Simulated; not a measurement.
# Phonons of ZnO

Zincite (ZnO) in the hexagonal space group P6₃mc; a = 3.187 Å and c = 5.152 Å. The phonons were computed with LDA from the forces in 3 × 3 × 2 supercells with displaced atoms (a plane-wave cutoff of 420 eV and 9 × 9 × 6 k-points for the unit cell), at the computed lattice constants. The density of states beside it is slightly smoothed.

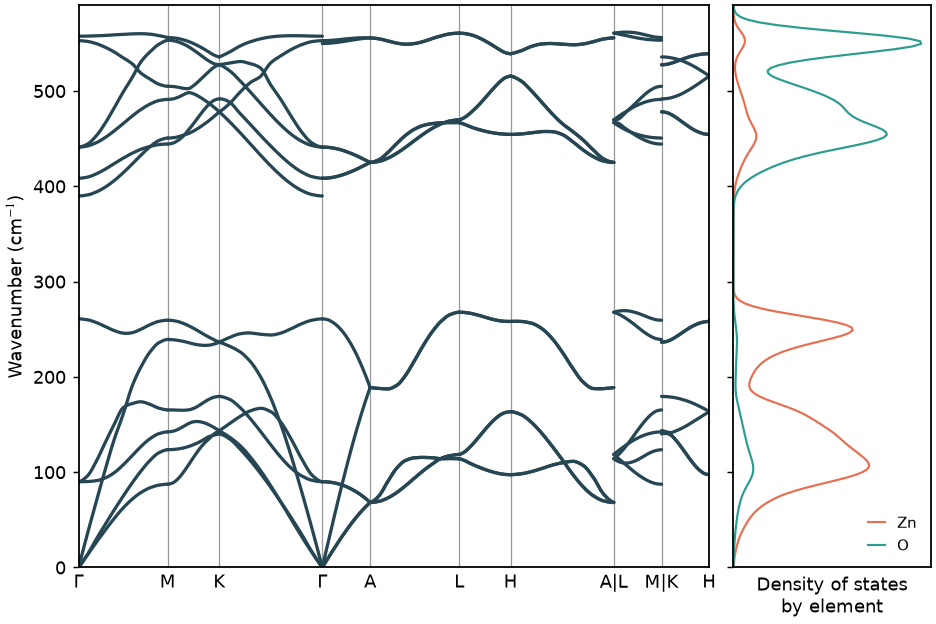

**Which of the acoustic branches coincide along a line from Γ?** Along Γ–A, for example, the two lowest branches coincide: they are the transverse acoustic pair, which reaches 68.2 cm⁻¹ at A.

**What is the widest gap in the spectrum on these lines?** It runs from 270 to 390 cm⁻¹, with six branches below it.

**How many atoms does the primitive cell hold, judging by the number of branches?** Four: there are 12 branches, three for each atom.

**What is the highest frequency on the path, in cm⁻¹ and in meV?** 562 cm⁻¹, which is 69.7 meV.

Zn has most of the kinetic energy under the gap (about 90 %), O over it (about 90 %).

Run time: 11 min on 1 × NVIDIA GB200 (shared by up to 2 runs) with 18 threads of Arm Neoverse V2, shared host (finite-displacement phonons and thermal conductivity, LDA, ZnO, 4 atoms in the unit cell, k-mesh 9×9×6, cutoff 420 eV, supercell 3×3×2, third-order supercell 3×3×2, dense mesh 17×17×9).
